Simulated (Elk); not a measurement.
# Which kernel shows the exciton? All-electron spectra of AlP (F-43m), part 2 of 2

Aim: the absorption spectrum of AlP (F-43m) from independent particles, RPA, two TDDFT kernels and the Bethe-Salpeter equation.

Elk 11.2.3 (patched build); PBE with a scissors shift, linear response and BSE, all-electron APW+lo. Known limits of the many-body steps: not at the basis limit; coarse k mesh; bindings not settled in the k mesh.

So far. Step 8 (Adiabatic LDA kernel): ε(0) = 8.10, tallest peak 30.9 at 5.66 eV. Step 10 (BSE): ε(0) = 9.42, tallest peak 44.1 at 4.26 eV; lowest state 4.172 eV.

**11. BSE, triplet (no exchange term)**

Level of this step: Bethe-Salpeter equation on PBE with a scissors shift, all-electron APW+lo (Elk).

Input file elk.in:

```
tasks
  185
  186
  187

xctype
  20

rgkmax
  8.5

gmaxvr
  18.0

lmaxapw
  10

lmaxo
  8

nxlo
  2

lorbcnd
  .true.

autolinengy
  .true.

tshift
  .false.

ngridk
  4 4 4

vkloff
  0.05 0.15 0.25

nempty
  10

swidth
  0.00551

scissor
  0.03957

gmaxrf
  2.5

wplot
  266 100 0
  0.0 0.4894

optcomp
  1 1
  2 2
  3 3

nvbse
  3

ncbse
  3

hxbse
  .false.

sppath
  './'

avec
  -0.0000000000 5.1712047621 5.1712047621
  5.1712047621 -0.0000000000 5.1712047621
  5.1712047621 5.1712047621 -0.0000000000

atoms
  2
  'Al.in'
  1
  0.0000000000 0.0000000000 0.0000000000
  'P.in'
  1
  0.7500000000 0.7500000000 0.7500000000
```

On the command line:

```bash
OMP_NUM_THREADS=8 elk > log
```

Numbers of over 12 decimals in the logs are rounded to 6 here.

Log:

```text
┌─────────────────────────────────┐
│ Elk code version 11.2.3 started │
└─────────────────────────────────┘

Info(readinput): the functional depends on the density's gradient
 muffin-tin radial points multiplied by    2.00000
 (not where nrmtscf is given)

┌────────────────────┐
│ Current task : 185 │
└────────────────────┘

Info(writehmlbse): setting up BSE Hamiltonian matrix
Info(hmldbse): 1 of 64 k-points
Info(hmldbse): 3 of 64 k-points
[... further progress lines ...]

Info(writehmlbse): BSE Hamiltonian matrix written to HMLBSE.OUT

┌────────────────────┐
│ Current task : 186 │
└────────────────────┘
Info(writeevbse): diagonalising the BSE Hamiltonian matrix

Info(writeevbse):
 BSE eigenvectors and eigenvalues written to EVBSE.OUT
 BSE eigenvalues written to EIGVAL_BSE.OUT

┌────────────────────┐
│ Current task : 187 │
└────────────────────┘

Info(dielectric_bse):
 dielectric tensor written to EPSILON_BSE_ij.OUT
 for components
  i = 1, j = 1
  i = 2, j = 2
  i = 3, j = 3

┌──────────────────┐
│ Elk code stopped │
└──────────────────┘
```

Wall time 13 s (8 threads of Arm Neoverse V2, shared host); peak memory 0.23 GiB; 97 s of CPU time.

The lowest triplet lies at 4.091 eV; without spin-orbit coupling triplets are dark, so no spectrum is read.

**12. BSE, no direct term**

Edit elk.in of step 11 so:

```diff
@@ -65,3 +65,3 @@
 
-hxbse
+hdbse
   .false.
```

On the command line:

```bash
OMP_NUM_THREADS=8 elk > log
```

Log:

```text
┌─────────────────────────────────┐
│ Elk code version 11.2.3 started │
└─────────────────────────────────┘

Info(readinput): the functional depends on the density's gradient
 muffin-tin radial points multiplied by    2.00000
 (not where nrmtscf is given)

┌────────────────────┐
│ Current task : 185 │
└────────────────────┘

Info(writehmlbse): setting up BSE Hamiltonian matrix
Info(hmlxbse): 1 of 64 k-points
Info(hmlxbse): 3 of 64 k-points
[... further progress lines ...]

Info(writehmlbse): BSE Hamiltonian matrix written to HMLBSE.OUT

┌────────────────────┐
│ Current task : 186 │
└────────────────────┘
Info(writeevbse): diagonalising the BSE Hamiltonian matrix

Info(writeevbse):
 BSE eigenvectors and eigenvalues written to EVBSE.OUT
 BSE eigenvalues written to EIGVAL_BSE.OUT

┌────────────────────┐
│ Current task : 187 │
└────────────────────┘

Info(dielectric_bse):
 dielectric tensor written to EPSILON_BSE_ij.OUT
 for components
  i = 1, j = 1
  i = 2, j = 2
  i = 3, j = 3

┌──────────────────┐
│ Elk code stopped │
└──────────────────┘
```

The job ended after 7.5 s (8 threads; peak memory 0.22 GiB).

ε(0) = 7.82, tallest peak 30.6 at 5.71 eV; lowest state 4.586 eV.

**13. BSE, fewer transitions**

Edit elk.in of step 12 so:

```diff
@@ -60,9 +60,6 @@
 nvbse
-  3
+  2
 
 ncbse
-  3
-
-hdbse
-  .false.
+  2
```

On the command line:

```bash
OMP_NUM_THREADS=8 elk > log
```

Log:

```text
┌─────────────────────────────────┐
│ Elk code version 11.2.3 started │
└─────────────────────────────────┘

Info(readinput): the functional depends on the density's gradient
 muffin-tin radial points multiplied by    2.00000
 (not where nrmtscf is given)

┌────────────────────┐
│ Current task : 185 │
└────────────────────┘

Info(writehmlbse): setting up BSE Hamiltonian matrix
Info(hmlxbse): 1 of 64 k-points
Info(hmlxbse): 5 of 64 k-points
[... further progress lines ...]

Info(writehmlbse): BSE Hamiltonian matrix written to HMLBSE.OUT

┌────────────────────┐
│ Current task : 186 │
└────────────────────┘
Info(writeevbse): diagonalising the BSE Hamiltonian matrix

Info(writeevbse):
 BSE eigenvectors and eigenvalues written to EVBSE.OUT
 BSE eigenvalues written to EIGVAL_BSE.OUT

┌────────────────────┐
│ Current task : 187 │
└────────────────────┘

Info(dielectric_bse):
 dielectric tensor written to EPSILON_BSE_ij.OUT
 for components
  i = 1, j = 1
  i = 2, j = 2
  i = 3, j = 3

┌──────────────────┐
│ Elk code stopped │
└──────────────────┘
```

Run time: 15 s. Hardware: 8 threads; peak memory 0.24 GiB; 1.9 min of CPU time.

ε(0) = 8.54, tallest peak 39.4 at 4.26 eV; lowest state 4.178 eV.

**14. BSE, beyond Tamm-Dancoff**

Edit elk.in of step 13 so:

```diff
@@ -60,6 +60,9 @@
 nvbse
-  2
+  3
 
 ncbse
-  2
+  3
+
+bsefull
+  .true.
```

On the command line:

```bash
OMP_NUM_THREADS=8 elk > log
```

Log:

```text
┌─────────────────────────────────┐
│ Elk code version 11.2.3 started │
└─────────────────────────────────┘

Info(readinput): the functional depends on the density's gradient
 muffin-tin radial points multiplied by    2.00000
 (not where nrmtscf is given)

┌────────────────────┐
│ Current task : 185 │
└────────────────────┘

Info(writehmlbse): setting up BSE Hamiltonian matrix
Info(hmlxbse): 1 of 64 k-points
Info(hmlxbse): 7 of 64 k-points
[... further progress lines ...]

Info(writehmlbse): BSE Hamiltonian matrix written to HMLBSE.OUT

┌────────────────────┐
│ Current task : 186 │
└────────────────────┘
Info(writeevbse): diagonalising the BSE Hamiltonian matrix

Info(writeevbse):
 BSE eigenvectors and eigenvalues written to EVBSE.OUT
 BSE eigenvalues written to EIGVAL_BSE.OUT

┌────────────────────┐
│ Current task : 187 │
└────────────────────┘

Info(dielectric_bse):
 dielectric tensor written to EPSILON_BSE_ij.OUT
 for components
  i = 1, j = 1
  i = 2, j = 2
  i = 3, j = 3

┌──────────────────┐
│ Elk code stopped │
└──────────────────┘
```

Run time: 37 s. Hardware: 8 threads; peak memory 0.28 GiB; 3.7 min of CPU time.

ε(0) = 9.45, tallest peak 44.5 at 4.26 eV; lowest state 4.171 eV.

**15. BSE, another G cutoff than the screening file's**

Edit elk.in of step 14 so:

```diff
@@ -48,3 +48,3 @@
 gmaxrf
-  2.5
+  3.5
 
@@ -64,5 +64,2 @@
   3
-
-bsefull
-  .true.
```

On the command line:

```bash
OMP_NUM_THREADS=8 elk > log
```

Log:

```text
┌─────────────────────────────────┐
│ Elk code version 11.2.3 started │
└─────────────────────────────────┘

Info(readinput): the functional depends on the density's gradient
 muffin-tin radial points multiplied by    2.00000
 (not where nrmtscf is given)

┌────────────────────┐
│ Current task : 185 │
└────────────────────┘

Info(writehmlbse): setting up BSE Hamiltonian matrix
Info(hmlxbse): 1 of 64 k-points
Info(hmlxbse): 4 of 64 k-points
[... further progress lines ...]

Error(getcfgq): differing ng for q-point 1
 current : 181
 file    : 65
 in file EPSINV.OUT

Error(getcfgq): the file is not of this copy's label : EPSINV.OUT
 make it anew with this program

Program received signal SIGSEGV: Segmentation fault - invalid memory reference.

Backtrace for this error:
```

Run time: 6.9 s. Hardware: 8 threads; peak memory 0.21 GiB.

The run stopped with an error after 6.9 s.

The program's words: Error(getcfgq): differing ng for q-point 1 in file EPSINV.OUT

The fault put into this input: another G cutoff than the screening file's.

**16. The spectra together**

All on the shifted 4×4×4 mesh, broadened by 0.15 eV. Times are wall times on 8 threads of Arm Neoverse V2, shared host, good to a factor of about two. BSE times leave out the screening step.

```tsv
level	ε(0)	tallest peak (eV)	height	lowest state (eV)	binding (eV)	time
independent particles	8.70	5.61	36.5	-	-	1.1 s
RPA with local fields	7.92	5.66	29.5	-	-	2.6 s
bootstrap kernel	8.64	4.81	37.7	-	-	1.8 s
adiabatic LDA kernel	8.10	5.66	30.9	-	-	2.9 s
BSE	9.42	4.26	44.1	4.172	0.399	19 s
BSE, triplet (no exchange term)	-	-	-	4.091	0.480	13 s
BSE, no direct term	7.82	5.71	30.6	4.586	-0.015	7.5 s
BSE, fewer transitions	8.54	4.26	39.4	4.178	0.393	15 s
BSE, beyond Tamm-Dancoff	9.45	4.26	44.5	4.171	0.399	37 s
```

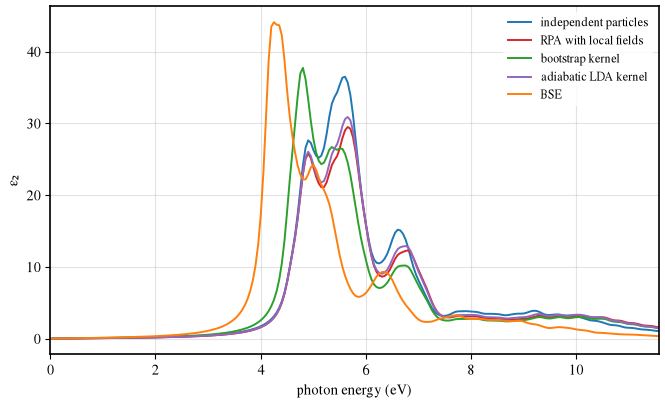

ε₂ at each level.

**17. Summary of results**

```json
{"PBE gap": "1.59 eV", "TB09 gap": "2.40 eV (loop not fully converged; the shift rests on it)", "lowest exciton, BSE": "4.17 eV (not settled in the k mesh)", "kernel nearest to BSE": "bootstrap kernel"}
```

**Reading.** Judged by the weight under ε₂ up to 1 eV above the direct gap, bootstrap kernel comes nearest to BSE (76 % of it); the others hold 65 % (independent particles), 57 % (adiabatic LDA kernel) and 55 % (RPA with local fields). BSE puts the lowest exciton at 4.17 eV, 0.40 eV under the least direct gap on this mesh; one mesh cell's Coulomb term is 0.37 eV, so the binding is not shown settled. Local fields lower ε(0) from 8.70 to 7.92. BSE gives 9.42 from its narrow window of bands, against 7.82 without the direct term. No kernel puts its tallest peak under the direct gap; smaller peaks under it are not judged by this test. The variant «triplet (no exchange term)» moves the lowest state by −0.081 eV. The variant «no direct term» moves the lowest state by +0.414 eV. The variant «fewer transitions» moves the lowest state by +0.006 eV. The variant «beyond Tamm-Dancoff» moves the lowest state by under 1 meV. The mesh is coarse, so peak shapes are jagged and only trends between levels carry over. The shifted mesh breaks the symmetry, so axes that should agree can differ.

[Paths, hosts, dates, memory and timing lines, banners, echoed tables and standing remarks are left out of the program output.]

[Logs are printed without paths, hosts, clocks, repeated set-up lines and the standing remarks that a program may print on its own settings, such as how far it seeks lower states.]

[Runs of the session that timed out or met a known fault of the program may be left out.]

[Hosts, paths, dates, database ids (printed as entryN), source tags and the programs' standing remarks are cut or masked in the printed files.]
